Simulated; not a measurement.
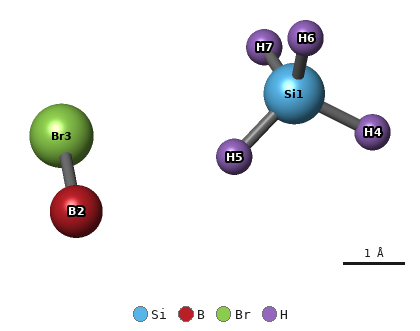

Figure 1. The input geometry (ball-and-stick view, seen at a tilt; atoms are numbered from 1 in the order of the input). Bond lengths as drawn: B–Br 1.90 Å and H–Si 1.48 to 1.49 Å.

# Single-point calculation of BSiH$_{4}$Br

System: BSiH$_{4}$Br.
Method: RKS B3LYP-D4/def2-TZVPP.

The geometry comes from this level: PBE0-D4/def2-TZVP.

**The input**
```yaml
crystal:
  periodic: [false, false, false]
  atoms:
    - {symbol: Si, position_ang: [-1.052520, 0.484034, 0.255471]}
    - {symbol: B, position_ang: [2.502546, -0.887290, -1.352378]}
    - {symbol: Br, position_ang: [2.748985, -1.640443, 0.369892]}
    - {symbol: H, position_ang: [-2.367970, -0.059940, -0.165835]}
    - {symbol: H, position_ang: [-0.075744, 0.341003, -0.855876]}
    - {symbol: H, position_ang: [-1.196930, 1.918841, 0.608125]}
    - {symbol: H, position_ang: [-0.560204, -0.269251, 1.437124]}
basis:
  gaussian: {orbitals: def2-TZVPP}
hamiltonian: {xc: {name: B3LYP}, dispersion: d4}
```

Hardware: 2 threads of Arm Neoverse V1, 23 GiB of memory available, shared host.

Run as:
```bash
dft run in.yaml --threads 2 --pin off --events-out ev --progress --plain --max-ram 4352MiB
```

**Output**
```
Functional definition: B3LYP
  name "B3LYP"
  cite "Stephens, Devlin, Chabalowski & Frisch, J. Phys. Chem. 98, 11623 (1994) doi:10.1021/j100096a001"
  cite "Becke, Phys. Rev. A 38, 3098 (1988) doi:10.1103/PhysRevA.38.3098"
  cite "Lee, Yang & Parr, Phys. Rev. B 37, 785 (1988) doi:10.1103/PhysRevB.37.785"
  cite "Vosko, Wilk & Nusair, Can. J. Phys. 58, 1200 (1980) doi:10.1139/p80-159"
  parameter a0 = 0.2
  parameter ax = 0.72
  parameter ac = 0.81
  exchange = (1 - a0 - ax)*slater_x + ax*b88_x + a0*exact_x
  correlation = (1 - ac)*vwn_rpa_c + ac*lyp_c
1109 factors; their error is unknown
mean field evaluation 1: about -78663.8772 eV, gradient 1.5e1 eV
mean field evaluation 2: about -78664.0310 eV, gradient 1.4e1 eV
mean field evaluation 4: about -78664.5846 eV, gradient 1.1e0 eV
mean field evaluation 8: about -78664.9411 eV, gradient 3.5e-1 eV
mean field evaluation 16: about -78664.9412 eV, gradient 1.8e-5 eV
mean field -78664.94122864 eV, -2890.8832691404 hartree, gradient 1.8e-5 eV, S^2 0.000000; 0 other end points of the search recorded, 0 dependent functions left out
reference -78664.94150430 eV, -2890.8832792704 hartree; 29, 29 occupied and 148, 148 virtual orbitals, 1109 factors
Total energy: -78665.12502244 eV, -2890.8900234380 hartree
```

**Summary**

```csv
quantity,value
outcome,converged
total energy,−78665.1250 eV
mean-field energy,−78664.9415 eV
dispersion energy,−0.1835 eV
SCF solution under orbital rotations,stable
wall time,3.7 s (CPU time 6.6 s)
peak memory,0.38 GiB
```
